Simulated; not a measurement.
# AlBH2 (triplet): a spread of methods, bases and active spaces at distance B1–H3 = 1.097 Å

Aim: run AlBH2 (triplet) at one geometry under a spread of methods, basis sets, frozen cores, active spaces and options, and see what each costs and gives.

Method: the settings change from run to run; program: unnamed code, Gaussian basis.

### Step 1. The geometry

The geometry derives from a PBE0/def2-TZVP stationary point (not a proven minimum). One bond is set to the value named and the two fragments are kept rigid.

4 atoms, charge 0, spin multiplicity 3.

Atoms are counted from 1 here; the program's logs count them from 0.

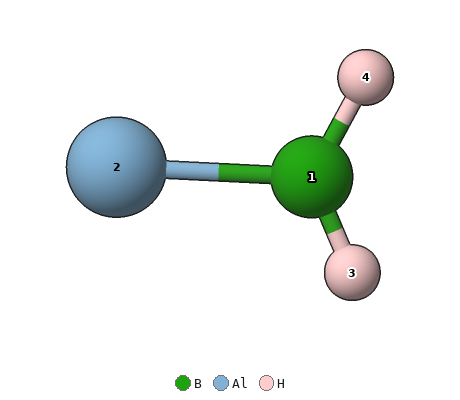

The structure; boron green, aluminium light blue, hydrogen pink; atoms are numbered from 1 in the order of the file.

### Step 2. NEVPT2(2,5)/6-31G

File in.yaml:

```yaml
crystal:
  periodic: [false, false, false]
  atoms:
    - {symbol: B, position_ang: [0.000000, 0.002242, 1.369962]}
    - {symbol: Al, position_ang: [0.000000, 0.002242, -0.688315]}
    - {symbol: H, position_ang: [0.000000, 0.991290, 1.844507]}
    - {symbol: H, position_ang: [0.000000, -1.075370, 1.887000]}
basis:
  gaussian: {orbitals: 6-31G, fitting: {mean_field: def2-universal-jkfit}}
magnetization: {spin_polarized: false, initial_magnetization: 2}
correlation: {method: sc_nevpt2, electrons: outside_noble_gas, active_space: {window: {electrons: 2, orbitals: 5}}}
```

Run with:

```console
$ dft run in.yaml --threads 1 --pin off --events-out ev --progress --plain --max-ram 2393MiB
```

Standard output:

```text
Functional definition: HF
  name "HF"
  cite "Fock, Z. Phys. 61, 126 (1930) doi:10.1007/BF01340294"
  parent pbe
  exchange = exact_x
  correlation = 0
239 factors; integrals over basis functions are off by at most 4.9e-2 eV
mean field evaluation 1: about -7281.7118 eV, gradient 1.0e1 eV
mean field evaluation 2: about -7282.3296 eV, gradient 6.0e0 eV
mean field evaluation 4: about -7282.6083 eV, gradient 6.6e-1 eV
mean field evaluation 8: about -7282.7084 eV, gradient 2.4e-3 eV
mean field evaluation 16: about -7282.2143 eV, gradient 1.1e0 eV
mean field -7282.70837810 eV, -267.6345964982 hartree, gradient 1.0e-6 eV, S^2 2.000000; 5 other end points of the search recorded, 0 dependent functions left out
reference -7282.70837810 eV, -267.6345964982 hartree; 11, 9 occupied and 15, 17 virtual orbitals, 239 factors
state -7282.81426347 eV, -267.6384877138 hartree
state -7282.81426347 eV, -267.6384877138 hartree; corrected -7284.88650809 eV, -267.7146412990 hartree
WARN: 1 active orbitals are nearly empty or full. The corrections depend on them more than the energy does, and are more stable in an active space without them
Total energy: -7284.88650809 eV, -267.7146412990 hartree
```

It took 0.51 s on 1 thread of Arm Neoverse V1, shared host.

From the report: 12 determinants; active occupations 0.99, 0.99, 0.01, 0.01, 0.00. The report marks this result as in doubt.

### Step 3. CCSDT(Q)/B on ROHF/6-31G

in.yaml: that of step 2 with these lines changed.

```diff
@@ -10,2 +10,2 @@
 magnetization: {spin_polarized: false, initial_magnetization: 2}
-correlation: {method: sc_nevpt2, electrons: outside_noble_gas, active_space: {window: {electrons: 2, orbitals: 5}}}
+correlation: {method: ccsdt_q_b, electrons: all}
```

Same command.

Standard output (excerpt; [...] marks lines left out):

```text
Functional definition: HF
  name "HF"
  cite "Fock, Z. Phys. 61, 126 (1930) doi:10.1007/BF01340294"
  parent pbe
[...]
239 factors; integrals over basis functions are off by at most 4.9e-2 eV
[...]
mean field -7282.70837793 eV, -267.6345964919 hartree, gradient 1.0e-6 eV, S^2 2.000000; 6 other end points of the search recorded, 0 dependent functions left out
[...]
determinant -7282.70837793 eV, -267.6345964919 hartree, with singles and doubles -7285.59237213 eV, -267.7405813238 hartree
determinant -7281.76001411 eV, -267.5997447644 hartree, with singles and doubles -7284.16887720 eV, -267.6882688500 hartree
determinant -7280.00423141 eV, -267.5352209401 hartree, with singles and doubles -7283.17930873 eV, -267.6519028796 hartree
reference -7282.70837793 eV, -267.6345964919 hartree; 11, 9 occupied and 15, 17 virtual orbitals, 239 factors
second order -2.14160659 eV of doubles, -0.02837303 eV of singles
cycle   1  -2.56744097 eV  change   -4.0e-1 eV  update   7.7e-2
[...]
cycle  14  -2.99806750 eV  change   -1.2e-6 eV  update   1.6e-6
perturbative correction -0.00442028 eV, -0.0001624422 hartree
Total energy: -7285.71086571 eV, -267.7449358826 hartree
```

Wall time 20 s (1 thread of Arm Neoverse V1, shared host); peak memory 0.5 GiB.

From the report: correlation -3.0025 eV; T1 0.036; largest double amplitude 0.14.

### Step 4. BCCD(T) on ROHF/6-31G

in.yaml: that of step 3 with these lines changed.

```diff
@@ -8,4 +8,6 @@
 basis:
-  gaussian: {orbitals: 6-31G, fitting: {mean_field: def2-universal-jkfit}}
+  gaussian: {orbitals: 6-31G}
 magnetization: {spin_polarized: false, initial_magnetization: 2}
-correlation: {method: ccsdt_q_b, electrons: all}
+correlation: {method: bccd_t, electrons: all}
+accuracy: high
+output: {forces: true}
```

Launched as before.

Standard output (excerpt; [...] marks lines left out):

```text
Functional definition: HF
  name "HF"
  cite "Fock, Z. Phys. 61, 126 (1930) doi:10.1007/BF01340294"
  parent pbe
[...]
596 factors; integrals over basis functions are off by at most 3.6e-9 eV
[...]
mean field -7282.70848382 eV, -267.6346003832 hartree, gradient 2.8e-8 eV, S^2 2.000000; 8 other end points of the search recorded, 0 dependent functions left out
[...]
determinant -7282.70848382 eV, -267.6346003832 hartree, with singles and doubles -7285.59261204 eV, -267.7405901403 hartree
determinant -7281.76007263 eV, -267.5997469149 hartree, with singles and doubles -7284.16913608 eV, -267.6882783638 hartree
determinant -7280.00445294 eV, -267.5352290814 hartree, with singles and doubles -7283.17954717 eV, -267.6519116421 hartree
reference -7282.70848382 eV, -267.6346003832 hartree; 11, 9 occupied and 15, 17 virtual orbitals, 596 factors
second order -2.14273911 eV of doubles, -0.02837441 eV of singles
cycle   1  -2.90107762 eV  change   -1.7e-2 eV  update   1.7e-2
[...]
cycle  22  -2.89245862 eV  change   -1.0e-9 eV  update   1.2e-9
perturbative correction -0.08484106 eV, -0.0031178514 hartree
[...]
Total energy: -7285.68578350 eV, -267.7440141284 hartree
Atom 0 at     0.000000     0.002242     1.369962 Å, force    -0.000000    -2.751038    -1.067633 eV/Å
Atom 1 at     0.000000     0.002242    -0.688315 Å, force    -0.000000    -0.032971    -0.662653 eV/Å
Atom 2 at     0.000000     0.991290     1.844507 Å, force     0.000000     2.961182     1.570675 eV/Å
Atom 3 at     0.000000    -1.075370     1.887000 Å, force     0.000000    -0.177173     0.159612 eV/Å
Dipole moment:     0.000000     0.016982    -0.359476 e Å
```

Run time: 7 s. Hardware: 1 thread of Arm Neoverse V1, shared host.

From the report: correlation -2.9773 eV; largest double amplitude 0.11.

### Step 5. CISD/cc-pVTZ-DK

in.yaml: that of step 4 with these lines changed.

```diff
@@ -8,6 +8,4 @@
 basis:
-  gaussian: {orbitals: 6-31G}
+  gaussian: {orbitals: cc-pVTZ-DK}
 magnetization: {spin_polarized: false, initial_magnetization: 2}
-correlation: {method: bccd_t, electrons: all}
-accuracy: high
-output: {forces: true}
+correlation: {active_space: {ras: {orbitals: [3, 2, 81], electrons: 8, max_holes: 2, max_particles: 2}, fixed_orbitals: true}}
```

Launched as before.

Standard output:

```text
Functional definition: HF
  name "HF"
  cite "Fock, Z. Phys. 61, 126 (1930) doi:10.1007/BF01340294"
  parent pbe
  exchange = exact_x
  correlation = 0
544 factors; integrals over basis functions are off by at most 1.3e-3 eV
mean field evaluation 1: about -7294.4300 eV, gradient 1.5e1 eV
mean field evaluation 2: about -7294.4334 eV, gradient 1.5e1 eV
mean field evaluation 4: about -7295.9066 eV, gradient 1.9e0 eV
mean field evaluation 8: about -7295.9471 eV, gradient 2.7e-1 eV
mean field evaluation 16: about -7295.9684 eV, gradient 5.9e-5 eV
mean field evaluation 32: about -7295.4616 eV, gradient 1.2e0 eV
mean field evaluation 64: about -7295.9684 eV, gradient 2.5e-6 eV
mean field -7295.96842241 eV, -268.1218941385 hartree, gradient 2.5e-6 eV, S^2 2.000000; 8 other end points of the search recorded, 0 dependent functions left out
reference -7295.96842241 eV, -268.1218941385 hartree; 11, 9 occupied and 81, 83 virtual orbitals, 544 factors
state -7300.64170767 eV, -268.2936342042 hartree
Total energy: -7300.64170767 eV, -268.2936342042 hartree
Relativity: scalar
```

Run time: 13 s. Hardware: 1 thread of Arm Neoverse V1, shared host; peak memory 0.41 GiB.

From the report: 276,056 determinants.

### Step 6. The runs in one table

Where basis and cores are those of an earlier FCI/6-31G run (-7285.5871 eV), and the state is the same kind, the miss against it is given. † marks a result that the program doubts.

```csv
level,correlated,functions,energy (eV),from FCI (meV),time
"NEVPT2(2,5)/6-31G †",outside noble gas,26,-7284.8865,700.5,0.51 s
CCSDT(Q)/B on ROHF/6-31G,all,26,-7285.7109,,20 s
BCCD(T) on ROHF/6-31G,all,26,-7285.6858,,7 s
CISD/cc-pVTZ-DK,valence,92,-7300.6417,,13 s
```

### Step 7. Results

| quantity | value |
| --- | --- |
| runs | 4 |
| quickest | NEVPT2(2,5)/6-31G †, 0.51 s |
| slowest | CCSDT(Q)/B on ROHF/6-31G, 20 s |

**Reading.** Total energies in different bases, with other cores or another treatment of relativity can't be set against each other. CCSDT(Q)/B on ROHF/6-31G took 38 times as long as NEVPT2(2,5)/6-31G †; the jobs differ in more than the method.
